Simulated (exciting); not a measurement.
# Nb2O5: the Nb L₃ edge from the Bethe–Salpeter equation, part 2 of 3

Aim: the Nb L₃ absorption edge of Nb2O5 with the electron–hole interaction treated explicitly, and what each term of the kernel does.

exciting sodium; X-ray absorption, core-level Bethe-Salpeter equation, exchange and statically screened direct term, Tamm-Dancoff, all-electron LAPW+lo LDA.

So far. Step 3 (A richer basis for the empty states): Against the first ground state the total energy moves by -11 meV an atom and the gap by 0.00 eV.

**4. Screening, kernels and BSE for Nb atom 1**

The absorber has 1 O at 1.80 Å, 1 O at 1.92 Å, 2 O at 2.01 Å and 2 O at 2.21 Å (distorted octahedral, site symmetry m).

input.xml

```
<input>
  <title>Nb2O5</title>
  <structure speciespath="." autormt="false" epslat="1.0e-5">
    <crystal>
      <basevect>12.2902925614 -3.6460605360 0.0000000000</basevect>
      <basevect>12.2902925614 3.6460605360 0.0000000000</basevect>
      <basevect>-0.1111951142 0.0000000000 7.5932726273</basevect>
    </crystal>
    <species speciesfile="Nb.xml" rmt="1.911">
      <atom coord="0.1465210200 0.1465210200 0.0680607200"/>
      <atom coord="0.8534789800 0.8534789800 0.9319392800"/>
    </species>
    <species speciesfile="O.xml" rmt="1.386">
      <atom coord="0.3148983800 0.3148983800 0.9945679700"/>
      <atom coord="0.6851016200 0.6851016200 0.0054320300"/>
      <atom coord="0.0000000000 0.0000000000 0.0000000000"/>
      <atom coord="0.1490380000 0.1490380000 0.5156265500"/>
      <atom coord="0.8509620000 0.8509620000 0.4843734500"/>
    </species>
  </structure>
  <groundstate do="skip" xctype="LDA_PW" ngridk="4 4 3" rgkmax="6.5" gmaxvr="14" nempty="8" swidth="0.001" maxscl="100" epsengy="1e-5"/>
  <xs xstype="BSE" ngridk="3 3 3" ngridq="3 3 3" vkloff="0.097 0.273 0.493" rgkmax="6.5" nempty="49" gqmax="3" lmaxapwwf="5" lmaxemat="3" broad="0.03050" tevout="true">
    <energywindow intv="84.633 86.250" points="439"/>
    <screening screentype="full" nempty="75"/>
    <BSE xas="true" xasspecies="1" xasatom="1" xasedge="L3" bsetype="singlet" nstlxas="1 45"/>
    <qpointset>
      <qpoint>0 0 0</qpoint>
    </qpointset>
    <plan>
      <doonly task="xsgeneigvec"/>
      <doonly task="writepmatxs"/>
      <doonly task="scrgeneigvec"/>
      <doonly task="scrwritepmat"/>
      <doonly task="screen"/>
      <doonly task="scrcoulint"/>
    </plan>
  </xs>
</input>
```

input.xml for the exchange start (cutoff and plan only)

```
  gqmax="2"
  <plan>
    <doonly task="exccoulint"/>
  </plan>
```

input.xml for the last start (plan only)

```
  <plan>
    <doonly task="bse"/>
  </plan>
```

Run with:

```
$ OMP_NUM_THREADS=1 mpirun -n 4 exciting
$ OMP_NUM_THREADS=1 mpirun -n 4 exciting
$ OMP_NUM_THREADS=4 exciting
```

Numbers of over 12 decimals in the logs are rounded to 6 here.

What it wrote:

```text
| EXCITING SODIUM started for task xsgeneigvec ( 301)                          =
One-shot GS runs for BSE calculations
One-shot GS runs for k+qmt/2 grids
Info(xsgeneigvec): Generating eigenvectors for Q-point      1
Info(xsgeneigvec): Generation of eigenvectors finished
| EXCITING SODIUM started for task writepmatxs ( 320)                          =
Info(writepmatxs): Momentum matrix elements finished
| EXCITING SODIUM started for task scrgeneigvec ( 401)                         =
One-shot GS runs for BSE calculations
One-shot GS runs for k+qmt/2 grids
Info(xsgeneigvec): Generating eigenvectors for Q-point      1
Using screening GS parameters.
Info(xsgeneigvec): Generation of eigenvectors finished
| EXCITING SODIUM started for task scrwritepmat ( 420)                         =
Info(writepmatxs): Momentum matrix elements finished
Info(scrwritepmat): Momentum matrix elements for screening finished
| EXCITING SODIUM started for task screen ( 430)                               =
Info(screenlauncher): Calculating screening for unshifted q-grid.
Info(screenlauncher): Number of q points:      10
Info(screenlauncher): lowest (partially)  unoccupied state:     29
Info(screenlauncher): highest (partially) occupied state  :     28
Info(screenlauncher): number of occupied states considered:   28
Info(screenlauncher): number of unoccupied states considered:   76
Info(screenlauncher): Starting loop over q-points
Info(screenlauncher): Screening for unshifted q-grid finished
Info(screenlauncher): Screening finished
| EXCITING SODIUM started for task scrcoulint ( 440)                           =
Info(scrcoulintlauncher): Setting up screened Coulomb interaction matrix W.
Info(scrcoulintlauncher): Using momentum transfer vectors from list :   1 to  1
Info(scrcoulintlauncher): Calculating screened Coulomb interaction matrix W
Info(scrcoulintlauncher): Momentum transfer list index: iqmt=  1
Info(scrcoulintlauncher): Momentum transfer: vqmtl=   0.000   0.000   0.000
Info(scrcoulintlauncher): Calculating RR block of W
Info(scrcoulint): Inspecting occupations...
Info(setranges_modxs): Number of non-reduced k-points:       27
Info(setranges_modxs): Number of states considered:       78
Info(setranges_modxs): Number of (partially) occupied states:       28
Info(setranges_modxs): Highest (partially) occupied states:       28
Info(setranges_modxs): Number of (partially) unoccupied states:       50
Info(setranges_modxs): Lowest (partially) unoccupied states:       29
Info(scrcoulint): Selecting transitions...
Info(select_transitions): Inspecting transitions in the  band interval:
  lowest occupied state:   7
  highest occupied state:  10
  lowest unoccupied state:  29
  highest unoccupied state:  73
  Opening gap with a scissor of:      0.000/H      0.000/eV
Info(select_transitions): Number of participating transitions:    4860
Info(scrcoulint): Size of file SCCLI will be about     0.182498 GB
Info(scrcoulint): Using q-grid
Info(scrcoulint): Number of reduced q-points:     10
Info(scrcoulint): Number of non-reduced q-points:     27
Info(scrcoulint): Calculating W(G1,G2,qr) fourier coefficients
Info(scrcoulint): Calculating W matrix elements
Info(scrcoulintlauncher): Screened coulomb interaction finished for iqmt=   1
| EXCITING SODIUM started for task exccoulint ( 441)                           =
Info(exccoulintlauncher): Setting up exchange interaction matrix V.
Info(exccoulintlauncher): Using momentum transfer vectors from list :   1 to  1
Info(exccoulintlauncher):Calculating exchange interaction matrix V
Info(exccoulintlauncher): Momentum transfer list index: iqmt=  1
Info(exccoulintlauncher): Momentum transfer: vqmtl=   0.000   0.000   0.000
Info(exccoulintlauncher): Calculating RR block of V
Info(exccoulint): Inspecting occupations...
Info(setranges_modxs): Number of non-reduced k-points:       27
Info(setranges_modxs): Number of states considered:       78
Info(setranges_modxs): Number of (partially) occupied states:       28
Info(setranges_modxs): Highest (partially) occupied states:       28
Info(setranges_modxs): Number of (partially) unoccupied states:       50
Info(setranges_modxs): Lowest (partially) unoccupied states:       29
Info(exccoulint): Selecting transitions...
Info(select_transitions): Inspecting transitions in the  band interval:
  lowest occupied state:   7
  highest occupied state:  10
  lowest unoccupied state:  29
  highest unoccupied state:  73
  Opening gap with a scissor of:      0.000/H      0.000/eV
Info(select_transitions): Number of participating transitions:    4860
Info(exccoulint): Size of file EXCLI will be about     0.182498 GB
Info(exccoulint): Generating plane wave matrix elements for momentum transfer iqmt=   1
  Timing (in seconds)	   :     441.960
Info(exccoulint): Generating V matrix elements
Info(exccoulint): Zeroing Coulomb potential at G+qmt index:  1
Info(exccoulintlauncher): Exchange interaction finished for iqmt=   1
| EXCITING SODIUM started for task bse ( 445)                                  =
Info(bselauncher): Init time:    0.800231
Info(bselauncher): Setting up and diagonalizing BSE Hamiltonian.
Info(bselauncher): Using momentum transfer vectors from list :   1 to  1
Info(bselauncher): Distributing qmt-points over   1 processes.
Info(bselauncher): BSE type: singlet
Info(bselauncher): Momentum transfer list index: iqmt=  1
Info(bselauncher): Momentum transfer: vqmtl=   0.000   0.000   0.000
Info(bse): Inspecting occupations...
Info(setranges_modxs): Number of non-reduced k-points:       27
Info(setranges_modxs): Number of states considered:       78
Info(setranges_modxs): Number of (partially) occupied states:       28
Info(setranges_modxs): Highest (partially) occupied states:       28
Info(setranges_modxs): Number of (partially) unoccupied states:       50
Info(setranges_modxs): Lowest (partially) unoccupied states:       29
Info(select_transitions): Inspecting transitions in the  band interval:
  lowest occupied state:   7
  highest occupied state:  10
  lowest unoccupied state:  29
  highest unoccupied state:  73
  Opening gap with a scissor of:      0.000/H      0.000/eV
Info(select_transitions): Number of participating transitions:    4860
Info(bse): Selecting transitions...
Info(bse):bsegap (eV):  2315.437437
Info(bse): Assembling BSE matrix
  RR/RA blocks of global BSE-Hamiltonian:
  Size of the Hamiltonian:    4860
  Number of k-points:      27
  Distributing matrix to   1 processes
  Local matrix shape   4860 x  4860
Info(bse): max local RAM needed for BSE matrices ~     0.351959 GB
Info(setup_bse_block): Setting up RR part of hamiltonian
Info(setup_bse_block): Singlet spin state
Info(bse): Diagonalizing RR Hamiltonian (TDA)
Info(bse): Invoking Lapack routine ZHEEVR
      4860 eigen solutions found in the interval:
         i1=       1 i2=    4860
Info(bse): Writing excition energies and oscillator strengths to text file.
Info(makespectrum_dist): Making spectrum using formula for coupling with time reversed AR basis.
Info(makespectrum_dist): Using formalism for vanishing momentum transfer.
Info(writederived): Writing quantities derived from the macroscopic dielectric function.
Info(bselauncher): Spectrum finished for iqmt=  1
Info(bselauncher): All done for BSE type singlet
```

The job ended after 22 min (4 MPI ranks of Arm Neoverse V2, shared host).

Wall time by task: xsgeneigvec 23 s, writepmatxs 7.1 s, scrgeneigvec 57 s, scrwritepmat 5.7 s, screen 5.6 min, scrcoulint 6.3 min, exccoulint 7.4 min, bse 42 s.

The Nb L₃ spectrum of Nb atom 1 (energy from the Kohn–Sham onset, core level to the lowest empty state found on the meshes used, 2314.97 eV; the ground-state mesh sets it, and the shifted mesh has its lowest transition 0.46 eV above it; Im ε scaled to the maximum of the singlet run; cut below the end of the band set):

```tsv
E (eV)	isotropic	ε ∥ x	ε ∥ y	ε ∥ z
-9.0	0.02	0.02	0.02	0.02
-8.0	0.03	0.03	0.03	0.03
-7.0	0.04	0.04	0.04	0.04
-6.0	0.06	0.07	0.07	0.06
-5.0	0.11	0.12	0.12	0.09
-4.0	0.24	0.26	0.27	0.19
-3.0	0.67	0.75	0.76	0.51
-2.0	0.96	0.91	0.92	1.03
-1.0	0.59	0.62	0.63	0.50
0.0	0.57	0.64	0.58	0.51
1.0	0.51	0.45	0.41	0.68
2.0	0.32	0.23	0.29	0.43
3.0	0.16	0.14	0.16	0.19
4.0	0.11	0.11	0.10	0.11
5.0	0.08	0.08	0.07	0.08
6.0	0.06	0.06	0.06	0.07
7.0	0.06	0.05	0.05	0.07
8.0	0.05	0.05	0.05	0.05
9.0	0.06	0.06	0.06	0.05
10.0	0.06	0.06	0.06	0.05
11.0	0.06	0.07	0.06	0.06
12.0	0.07	0.07	0.06	0.06
13.0	0.08	0.08	0.07	0.07
14.0	0.08	0.08	0.08	0.08
15.0	0.08	0.08	0.08	0.08
16.0	0.08	0.08	0.08	0.08
17.0	0.08	0.08	0.08	0.07
18.0	0.08	0.08	0.08	0.07
19.0	0.07	0.07	0.07	0.07
20.0	0.07	0.07	0.07	0.07
21.0	0.07	0.07	0.07	0.07
22.0	0.06	0.06	0.06	0.06
23.0	0.05	0.06	0.05	0.05
24.0	0.05	0.05	0.04	0.05
```

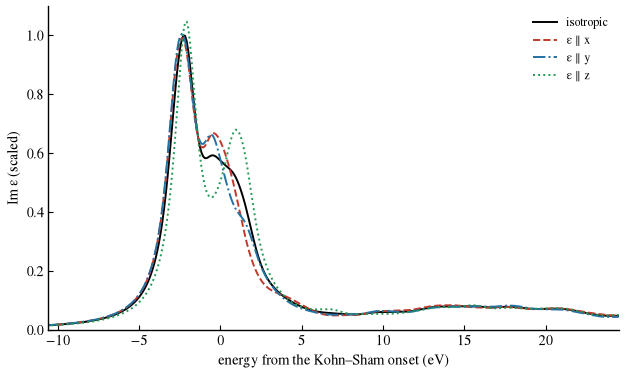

The Nb L₃ edge of Nb atom 1.

Maxima (height): -2.3 eV (1.00).

The Hamiltonian has 4860 rows. The lowest groups of eigenvalues and the brightest ones, on the scale above (the program counts from the shifted mesh's onset, 0.46 eV higher). Core spinors bring spin-forbidden partners, so dark means forbidden by spin or by symmetry, and the shifted mesh splits states that symmetry would keep together:

```tsv
energy (eV)	states within 10 meV	relative strength
-2.704	2	0.74
-2.690	2	0.28
-2.131	2	1.00
-2.120	4	0.64
-2.100	2	0.32
-0.547	4	0.64
0.924	4	0.14
```

**5. Independent particles**

Changes to input.xml since step 4:

```diff
@@ -24,3 +24,3 @@
     <screening screentype="full" nempty="75"/>
-    <BSE xas="true" xasspecies="1" xasatom="1" xasedge="L3" bsetype="singlet" nstlxas="1 45"/>
+    <BSE xas="true" xasspecies="1" xasatom="1" xasedge="L3" bsetype="IP" nstlxas="1 45"/>
     <qpointset>
@@ -29,8 +29,3 @@
     <plan>
-      <doonly task="xsgeneigvec"/>
-      <doonly task="writepmatxs"/>
-      <doonly task="scrgeneigvec"/>
-      <doonly task="scrwritepmat"/>
-      <doonly task="screen"/>
-      <doonly task="scrcoulint"/>
+      <doonly task="bse"/>
     </plan>
```

Run with:

```
$ OMP_NUM_THREADS=4 exciting
```

What it wrote:

```text
| EXCITING SODIUM started for task bse ( 445)                                  =
Info(bselauncher): Init time:    0.801209
Info(bselauncher): Setting up and diagonalizing BSE Hamiltonian.
Info(bselauncher): Using momentum transfer vectors from list :   1 to  1
Info(bselauncher): Distributing qmt-points over   1 processes.
Info(bselauncher): BSE type: IP
Info(bselauncher): Momentum transfer list index: iqmt=  1
Info(bselauncher): Momentum transfer: vqmtl=   0.000   0.000   0.000
Info(bse): Inspecting occupations...
Info(setranges_modxs): Number of non-reduced k-points:       27
[...]
highest unoccupied state:  73
  Opening gap with a scissor of:      0.000/H      0.000/eV
Info(select_transitions): Number of participating transitions:    4860
Info(bse): Selecting transitions...
Info(bse):bsegap (eV):  2315.437437
Info(bse): IP requested, nothing much to do
Info(bse): Writing excition energies and oscillator strengths to text file.
Info(makespectrum_dist): Making spectrum using formula for coupling with time reversed AR basis.
Info(makespectrum_dist): Using formalism for vanishing momentum transfer.
Info(writederived): Writing quantities derived from the macroscopic dielectric function.
Info(bselauncher): Spectrum finished for iqmt=  1
Info(bselauncher): All done for BSE type IP
```

Run time: 1.5 s. Hardware: 4 threads.

Maxima (height): 2.4 eV (0.65), 5.2 eV (0.46) and 22.0 eV (0.11). The spectrum differs from the singlet run by 95 % r.m.s. Moving the earlier curve by +4.3 eV leaves 25 %. The highest maximum lies at 2.4 eV (0.65), against -2.3 eV (1.00).

**6. Exchange alone**

Changes to input.xml since step 5:

```diff
@@ -24,3 +24,3 @@
     <screening screentype="full" nempty="75"/>
-    <BSE xas="true" xasspecies="1" xasatom="1" xasedge="L3" bsetype="IP" nstlxas="1 45"/>
+    <BSE xas="true" xasspecies="1" xasatom="1" xasedge="L3" bsetype="RPA" nstlxas="1 45"/>
     <qpointset>
```

Run with:

```
$ OMP_NUM_THREADS=4 exciting
```

What it wrote:

```text
| EXCITING SODIUM started for task bse ( 445)                                  =
Info(bselauncher): Init time:    0.805591
Info(bselauncher): Setting up and diagonalizing BSE Hamiltonian.
Info(bselauncher): Using momentum transfer vectors from list :   1 to  1
Info(bselauncher): Distributing qmt-points over   1 processes.
Info(bselauncher): BSE type: RPA
Info(bselauncher): Momentum transfer list index: iqmt=  1
Info(bselauncher): Momentum transfer: vqmtl=   0.000   0.000   0.000
Info(bse): Inspecting occupations...
Info(setranges_modxs): Number of non-reduced k-points:       27
[...]
Info(setup_bse_block): Setting up RR part of hamiltonian
Info(setup_bse_block): Using RPA approximation
Info(bse): Diagonalizing RR Hamiltonian (TDA)
Info(bse): Invoking Lapack routine ZHEEVR
      4860 eigen solutions found in the interval:
         i1=       1 i2=    4860
Info(bse): Writing excition energies and oscillator strengths to text file.
Info(makespectrum_dist): Making spectrum using formula for coupling with time reversed AR basis.
Info(makespectrum_dist): Using formalism for vanishing momentum transfer.
Info(writederived): Writing quantities derived from the macroscopic dielectric function.
Info(bselauncher): Spectrum finished for iqmt=  1
Info(bselauncher): All done for BSE type RPA
```

Wall time 44 s (4 threads).

Maxima (height): 2.4 eV (0.65), 5.2 eV (0.46) and 22.0 eV (0.11). The spectrum is that of the independent-particle run within 1 %.

**7. Another input**

In this try the input is made faulty on purpose, to show what that does.

Changes to input.xml since step 6:

```diff
@@ -21,6 +21,6 @@
   <groundstate do="skip" xctype="LDA_PW" ngridk="4 4 3" rgkmax="6.5" gmaxvr="14" nempty="8" swidth="0.001" maxscl="100" epsengy="1e-5"/>
-  <xs xstype="BSE" ngridk="3 3 3" ngridq="3 3 3" vkloff="0.097 0.273 0.493" rgkmax="6.5" nempty="49" gqmax="3" lmaxapwwf="5" lmaxemat="3" broad="0.03050" tevout="true">
+  <xs xstype="BSE" ngridk="3 3 3" ngridq="3 3 3" vkloff="0.097 0.273 0.493" rgkmax="6.5" nempty="7" gqmax="3" lmaxapwwf="5" lmaxemat="3" broad="0.03050" tevout="true">
     <energywindow intv="84.633 86.250" points="439"/>
     <screening screentype="full" nempty="75"/>
-    <BSE xas="true" xasspecies="1" xasatom="1" xasedge="L3" bsetype="RPA" nstlxas="1 45"/>
+    <BSE xas="true" xasspecies="1" xasatom="1" xasedge="L3" bsetype="singlet" nstlxas="1 3"/>
     <qpointset>
@@ -29,3 +29,4 @@
     <plan>
-      <doonly task="bse"/>
+      <doonly task="writepmatxs"/>
+      <doonly task="scrcoulint"/>
     </plan>
```

input.xml for the exchange start (cutoff and plan only)

```
  gqmax="2"
  <plan>
    <doonly task="exccoulint"/>
  </plan>
```

input.xml for the last start (plan only)

```
  <plan>
    <doonly task="bse"/>
  </plan>
```

Run with:

```
$ OMP_NUM_THREADS=1 mpirun -n 4 exciting
$ OMP_NUM_THREADS=1 mpirun -n 4 exciting
$ OMP_NUM_THREADS=4 exciting
```

What it wrote:

```text
| EXCITING SODIUM started for task writepmatxs ( 320)                          =
Info(writepmatxs): Momentum matrix elements finished
| EXCITING SODIUM started for task scrcoulint ( 440)                           =
Info(scrcoulintlauncher): Setting up screened Coulomb interaction matrix W.
Info(scrcoulintlauncher): Using momentum transfer vectors from list :   1 to  1
Info(scrcoulintlauncher): Calculating screened Coulomb interaction matrix W
Info(scrcoulintlauncher): Momentum transfer list index: iqmt=  1
[...]
Info(setup_bse_block): Setting up RR part of hamiltonian
Info(setup_bse_block): Singlet spin state
Info(bse): Diagonalizing RR Hamiltonian (TDA)
Info(bse): Invoking Lapack routine ZHEEVR
       324 eigen solutions found in the interval:
         i1=       1 i2=     324
Info(bse): Writing excition energies and oscillator strengths to text file.
Info(makespectrum_dist): Making spectrum using formula for coupling with time reversed AR basis.
Info(makespectrum_dist): Using formalism for vanishing momentum transfer.
Info(writederived): Writing quantities derived from the macroscopic dielectric function.
Info(bselauncher): Spectrum finished for iqmt=  1
Info(bselauncher): All done for BSE type singlet
```

It took 1.8 min on 4 MPI ranks.

The input has a fault: far too few conduction bands in the BSE. Against the singlet run the r.m.s. difference is 74 %. The highest maximum lies at -1.0 eV (0.31), against -2.3 eV (1.00). The first bright state moves from -2.70 to -1.84 eV. Transitions to the missing bands are absent and can't mix into the lines that are left.

```tsv
E (eV)	first run	this run
-8.0	0.03	0.01
-7.0	0.04	0.01
-6.0	0.06	0.01
-5.0	0.11	0.02
-4.0	0.24	0.04
-3.0	0.67	0.10
-2.0	0.96	0.26
-1.0	0.59	0.31
0.0	0.57	0.19
1.0	0.51	0.10
2.0	0.32	0.05
3.0	0.16	0.03
4.0	0.11	0.02
5.0	0.08	0.01
6.0	0.06	0.01
7.0	0.06	0.01
8.0	0.05	0.00
9.0	0.06	0.00
10.0	0.06	0.00
11.0	0.06	0.00
12.0	0.07	0.00
13.0	0.08	0.00
14.0	0.08	0.00
15.0	0.08	0.00
16.0	0.08	0.00
17.0	0.08	0.00
18.0	0.08	0.00
19.0	0.07	0.00
20.0	0.07	0.00
21.0	0.07	0.00
22.0	0.06	0.00
23.0	0.05	0.00
24.0	0.05	0.00
```

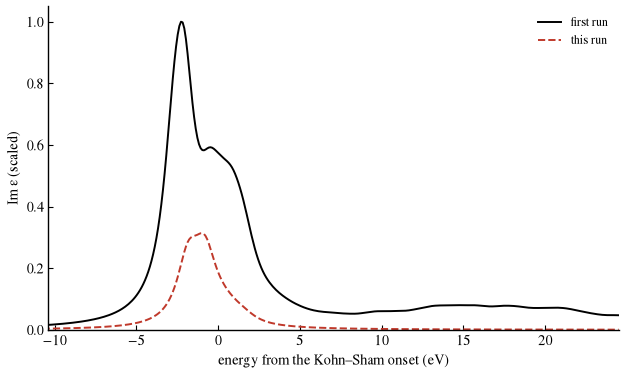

This run beside the first singlet run.

[end of part 2 of 3]

[Banner, clock and machine lines of the logs are left out without a mark of their own.]

[Logs are printed without paths, hosts, clocks, repeated set-up lines and the standing remarks that a program may print on its own settings, such as how far it seeks lower states.]

[Hosts, paths, dates, database ids (printed as entryN), source tags and the programs' standing remarks are cut or masked in the printed files.]
